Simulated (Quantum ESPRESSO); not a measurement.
**Mn2N: parallel and opposed starts**

A self-consistent run ends on one state, which hangs on the start. Several orders of Mn2N are started in Quantum ESPRESSO and their energies compared.

Program: Quantum ESPRESSO 7.5. Level of theory: LDA; plane waves with GBRV 1.5 LDA potentials, no spin-orbit coupling. Results are calculated unless marked as measured.

## Step 1: The structure

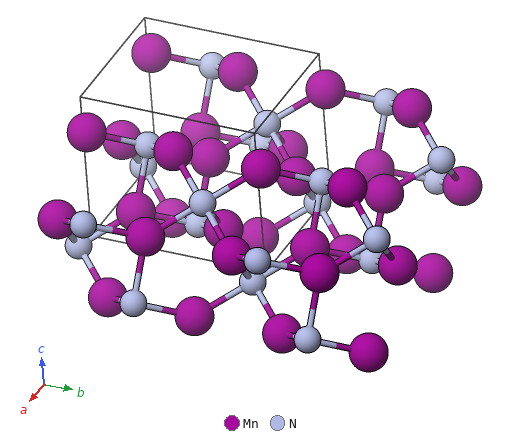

The starting structure, seen from a free direction (manganese purple, nitrogen light blue). 2×2×1 cells are drawn. Some periodic images of atoms are drawn too.

The cell comes from Materials Project 2023-11-01, a database of computed structures, and need not be the stable phase.

## Step 2: Run 1, typed as ferro ++++++++

The signs are those of the starting moments on the seeded atoms, the atoms that are given a moment.

File pw.in:

```
&CONTROL
  calculation = 'scf'
  prefix = 'pwscf'
  outdir = './tmp'
  pseudo_dir = './pseudo'
  disk_io = 'nowf'
/
&SYSTEM
  ibrav = 0
  nat = 12
  ntyp = 2
  ecutwfc = 40
  ecutrho = 280
  nbnd = 105
  occupations = 'smearing'
  smearing = 'fd'
  degauss = 0.00367493
  nspin = 2
  starting_magnetization(1) = 0.3
  starting_magnetization(2) = 0
/
&ELECTRONS
  conv_thr = 2.4d-08
  electron_maxstep = 150
  mixing_beta = 0.3
/
ATOMIC_SPECIES
Mn     54.9380 mn_lda_v1.5.uspp.F.UPF
N      14.0070 n_lda_v1.2.uspp.F.UPF
CELL_PARAMETERS angstrom
   4.3907080402    0.0000000000    0.0000000000
   0.0000000000    5.6229210903    0.0000000000
   0.0000000000    0.0000000000    4.8724692401
ATOMIC_POSITIONS crystal
Mn      0.7454643500    0.3765306000    0.0823664100
Mn      0.2454643500    0.1234694000    0.9176335900
Mn      0.7545356500    0.1234694000    0.5823664100
Mn      0.2545356500    0.3765306000    0.4176335900
Mn      0.7454643500    0.6234694000    0.5823664100
Mn      0.2454643500    0.8765306000    0.4176335900
Mn      0.7545356500    0.8765306000    0.0823664100
Mn      0.2545356500    0.6234694000    0.9176335900
N       0.0000000000    0.3721698000    0.7500000000
N       0.5000000000    0.1278302000    0.2500000000
N       0.0000000000    0.6278302000    0.2500000000
N       0.5000000000    0.8721698000    0.7500000000
K_POINTS automatic
4 4 4 0 0 0
```

Launch:

```sh
> OMP_NUM_THREADS=1 mpirun -n 4 pw.x -nk 4 -in pw.in > pw.out
```

Output:

```text
Program PWSCF v.7.5 starts

     Message from routine setup:
     using ibrav=0 with symmetry is DISCOURAGED, use correct ibrav instead

     K-points division:     npool     =       4
     Subspace diagonalization in iterative solution of the eigenvalue problem:

     G-vector sticks info
     --------------------
     sticks:   dense  smooth     PW     G-vecs:    dense   smooth      PW
     Sum        1965    1127    333                64209    27743    4529

     Using Slab Decomposition

     bravais-lattice index     =            0
     lattice parameter (alat)  =       8.2972  a.u.
     unit-cell volume          =     811.7873 (a.u.)^3
     number of atoms/cell      =           12
     number of atomic types    =            2
     number of electrons       =       140.00
     number of Kohn-Sham states=          105
     kinetic-energy cutoff     =      40.0000  Ry
     charge density cutoff     =     280.0000  Ry
     scf convergence threshold =      2.4E-08
     mixing beta               =       0.3000
     number of iterations used =            8  plain     mixing
     Exchange-correlation= SLA  PZ   NOGX NOGC
                           (   1   1   0   0   0   0   0)

     celldm(1)=   8.297236  celldm(2)=   0.000000  celldm(3)=   0.000000
     celldm(4)=   0.000000  celldm(5)=   0.000000  celldm(6)=   0.000000

     crystal axes: (cart. coord. in units of alat)
               a(1) = (   1.000000   0.000000   0.000000 )
               a(2) = (   0.000000   1.280641   0.000000 )
               a(3) = (   0.000000   0.000000   1.109723 )

     reciprocal axes: (cart. coord. in units 2 pi/alat)
               b(1) = (  1.000000  0.000000  0.000000 )
               b(2) = (  0.000000  0.780859  0.000000 )
               b(3) = (  0.000000  0.000000  0.901126 )

     PseudoPot. # 1 for Mn read from file:
     mn_lda_v1.5.uspp.F.UPF
     Pseudo is Ultrasoft + core correction, Zval = 15.0
     Generated by new atomic code, or converted to UPF format
     Using radial grid of  859 points,  6 beta functions with:
                l(1) =   0
                l(2) =   0
                l(3) =   1
                l(4) =   1
                l(5) =   2
                l(6) =   2
     Q(r) pseudized with  8 coefficients,  rinner =    0.950   0.950   0.950
                                                       0.950   0.950

     PseudoPot. # 2 for N  read from file:
     n_lda_v1.2.uspp.F.UPF
     Pseudo is Ultrasoft + core correction, Zval =  5.0
     Generated by new atomic code, or converted to UPF format
     Using radial grid of  729 points,  4 beta functions with:
                l(1) =   0
                l(2) =   0
                l(3) =   1
                l(4) =   1
     Q(r) pseudized with  8 coefficients,  rinner =    0.900   0.900   0.900

     atomic species   valence    mass     pseudopotential
     Mn               15.00    54.93800     Mn( 1.00)
     N                 5.00    14.00700     N ( 1.00)

     Starting magnetic structure
     atomic species   magnetization
     Mn              0.300
     N               0.000

      8 Sym. Ops., with inversion, found ( 6 have fractional translation)

   Cartesian axes

     site n.     atom                  positions (alat units)
         1        Mn     tau(   1) = (   0.7454643   0.4822006   0.0914039  )
         2        Mn     tau(   2) = (   0.2454643   0.1581200   1.0183190  )
         3        Mn     tau(   3) = (   0.7545357   0.1581200   0.6462653  )
         4        Mn     tau(   4) = (   0.2545357   0.4822006   0.4634576  )
         5        Mn     tau(   5) = (   0.7454643   0.7984405   0.6462653  )
         6        Mn     tau(   6) = (   0.2454643   1.1225211   0.4634576  )
         7        Mn     tau(   7) = (   0.7545357   1.1225211   0.0914039  )
         8        Mn     tau(   8) = (   0.2545357   0.7984405   1.0183190  )
         9        N      tau(   9) = (   0.0000000   0.4766159   0.8322922  )
        10        N      tau(  10) = (   0.5000000   0.1637046   0.2774307  )
        11        N      tau(  11) = (   0.0000000   0.8040251   0.2774307  )
        12        N      tau(  12) = (   0.5000000   1.1169365   0.8322922  )

     number of k points=    27  Fermi-Dirac smearing, width (Ry)=  0.0037
                       cart. coord. in units 2pi/alat
        k(    1) = (   0.0000000   0.0000000   0.0000000), wk =   0.0156250
        k(    2) = (   0.0000000   0.0000000   0.2252815), wk =   0.0312500
        k(    3) = (   0.0000000   0.0000000  -0.4505629), wk =   0.0156250
        k(    4) = (   0.0000000   0.1952147   0.0000000), wk =   0.0312500
        k(    5) = (   0.0000000   0.1952147   0.2252815), wk =   0.0625000
        [... 22 further k-points ...]

     Dense  grid:    64209 G-vectors     FFT dimensions: (  48,  60,  50)

     Smooth grid:    27743 G-vectors     FFT dimensions: (  36,  48,  40)

     Check: negative core charge=   -0.000067
     Generating pointlists ...
     new r_m :   0.1828 (alat units)  1.5164 (a.u.) for type    1
     new r_m :   0.1828 (alat units)  1.5164 (a.u.) for type    2

     Initial potential from superposition of free atoms

     starting charge     135.9994, renormalised to     140.0000
     Starting wfcs are  120 randomized atomic wfcs

     Self-consistent Calculation

     iteration #  1     ecut=    40.00 Ry     beta= 0.30
     Davidson diagonalization with overlap
     ethr =  1.00E-02,  avg # of iterations =  2.6

     total energy              =   -1767.67052447 Ry
     estimated scf accuracy    <      11.68304446 Ry

     total magnetization       =    19.13 Bohr mag/cell
     absolute magnetization    =    19.79 Bohr mag/cell

     iteration #  2     ecut=    40.00 Ry     beta= 0.30
     Davidson diagonalization with overlap
     ethr =  8.35E-03,  avg # of iterations =  2.0

     total energy              =   -1770.00412031 Ry
     estimated scf accuracy    <       1.70894781 Ry

     total magnetization       =    19.88 Bohr mag/cell
     absolute magnetization    =    21.75 Bohr mag/cell

     iteration #  3     ecut=    40.00 Ry     beta= 0.30
     Davidson diagonalization with overlap
     ethr =  1.22E-03,  avg # of iterations =  1.5

     total energy              =   -1770.35163502 Ry
     estimated scf accuracy    <       0.25327790 Ry

     total magnetization       =    19.82 Bohr mag/cell
     absolute magnetization    =    21.25 Bohr mag/cell

     [... further iterations left out ...]

     iteration # 10     ecut=    40.00 Ry     beta= 0.30
     Davidson diagonalization with overlap
     ethr =  2.85E-08,  avg # of iterations =  2.1

     total energy              =   -1770.45255753 Ry
     estimated scf accuracy    <       0.00000431 Ry

     total magnetization       =    15.31 Bohr mag/cell
     absolute magnetization    =    16.38 Bohr mag/cell

     iteration # 11     ecut=    40.00 Ry     beta= 0.30
     Davidson diagonalization with overlap
     ethr =  3.08E-09,  avg # of iterations =  1.7

     total energy              =   -1770.45255971 Ry
     estimated scf accuracy    <       0.00000040 Ry

     total magnetization       =    15.33 Bohr mag/cell
     absolute magnetization    =    16.40 Bohr mag/cell

     iteration # 12     ecut=    40.00 Ry     beta= 0.30
     Davidson diagonalization with overlap
     ethr =  2.85E-10,  avg # of iterations =  2.0

     total energy              =   -1770.45255979 Ry
     estimated scf accuracy    <       0.00000008 Ry

     total magnetization       =    15.33 Bohr mag/cell
     absolute magnetization    =    16.40 Bohr mag/cell

     iteration # 13     ecut=    40.00 Ry     beta= 0.30
     Davidson diagonalization with overlap
     ethr =  5.61E-11,  avg # of iterations =  2.0

     Magnetic moment per site  (integrated on atomic sphere of radius R)
     atom   1 (R=0.183)  charge= 12.0046  magn=  1.7570
     atom   2 (R=0.183)  charge= 12.0046  magn=  1.7570
     atom   3 (R=0.183)  charge= 12.0046  magn=  1.7570
     atom   4 (R=0.183)  charge= 12.0046  magn=  1.7570
     atom   5 (R=0.183)  charge= 12.0046  magn=  1.7570
     atom   6 (R=0.183)  charge= 12.0046  magn=  1.7570
     atom   7 (R=0.183)  charge= 12.0046  magn=  1.7570
     atom   8 (R=0.183)  charge= 12.0046  magn=  1.7570
     atom   9 (R=0.183)  charge=  4.2214  magn= -0.1001
     atom  10 (R=0.183)  charge=  4.2214  magn= -0.1001
     atom  11 (R=0.183)  charge=  4.2214  magn= -0.1001
     atom  12 (R=0.183)  charge=  4.2214  magn= -0.1001

     End of self-consistent calculation

     [... lines left out ...]
     the Fermi energy is    16.7708 ev

!    total energy              =   -1770.45255986 Ry
     estimated scf accuracy    <          5.7E-09 Ry
     smearing contrib. (-TS)   =      -0.00621425 Ry
     internal energy E=F+TS    =   -1770.44634562 Ry

     The total energy is F=E-TS. E is the sum of the following terms:
     one-electron contribution =    -731.19224996 Ry
     hartree contribution      =     444.31322318 Ry
     xc contribution           =    -231.30236122 Ry
     ewald contribution        =   -1252.26495761 Ry

     total magnetization       =    15.33 Bohr mag/cell
     absolute magnetization    =    16.39 Bohr mag/cell

     convergence has been achieved in  13 iterations

=------------------------------------------------------------------------------=
   JOB DONE.
=------------------------------------------------------------------------------=
```

Run time: 2.6 min. Hardware: 4 MPI ranks of Arm Neoverse V1, shared host; peak memory 0.88 GiB.

Spin moment in the atom's sphere by atom:

```csv
atom,spin moment in the atom's sphere (μB)
Mn1,1.76
Mn2,1.76
Mn3,1.76
Mn4,1.76
Mn5,1.76
Mn6,1.76
Mn7,1.76
Mn8,1.76
N9,-0.10
N10,-0.10
N11,-0.10
N12,-0.10
```

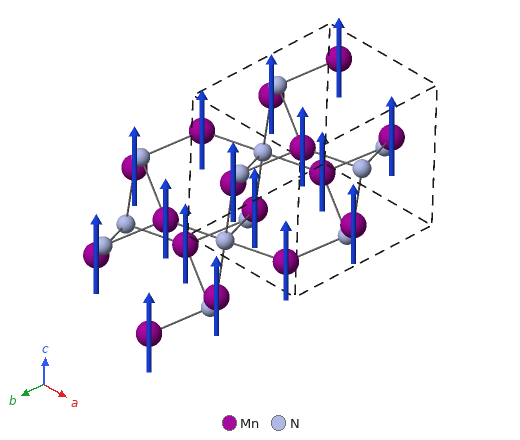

Spin moment in the atom's sphere as arrows, the longest 1.76 μB. Up and down stand for the sign. Arrows give size and sign along the axis of quantisation, drawn up and down the page. 1×2×1 cells are drawn. Some periodic images of atoms are drawn too.

Numbers from this step:

- smearing term TS: 0.08455 eV
- magnetization: 15.33 μB
- absolute magnetization: 16.39 μB
- final state: ferromagnetic

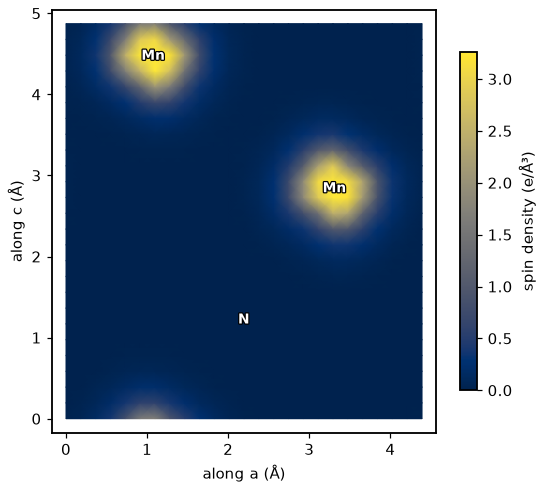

Spin density in the ac plane at fractional y = 0.123, with atoms of Mn and N within 0.2 Å of it.

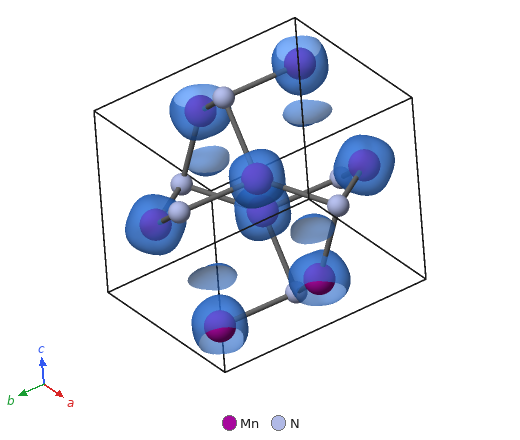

Surface of spin density = 0.36 e/Å³, which holds about 70 % of the integral of its size.

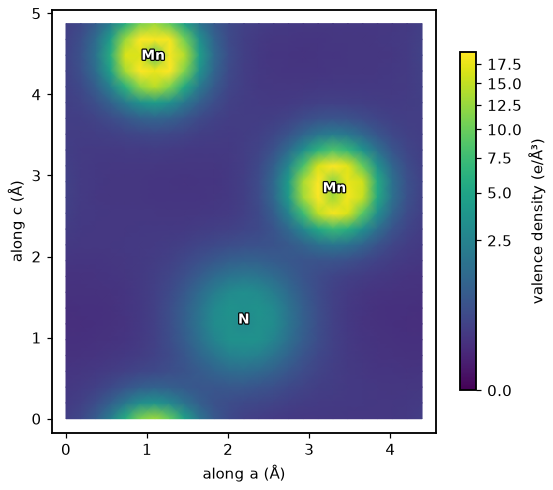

Valence density in the ac plane at fractional y = 0.123, with atoms of Mn and N within 0.2 Å of it. It is the smooth field of the valence electrons, not physical close to the nuclei. The colour scale is stretched toward low values.

(Part 1 of 2 ends here.)

[Logs and program files are shortened in this print: banners, set-up blocks, solver, clock and traceback lines can be left out without a mark of their own.]

[Logs are printed without paths, hosts, clocks, repeated set-up lines and the standing remarks that a program may print on its own settings, such as how far it seeks lower states.]

[Hosts, paths, dates, database ids (printed as entryN), source tags and the programs' standing remarks are cut or masked in the printed files.]

[Where a cell is said to come from a database of computed structures, the database is the Materials Project.]
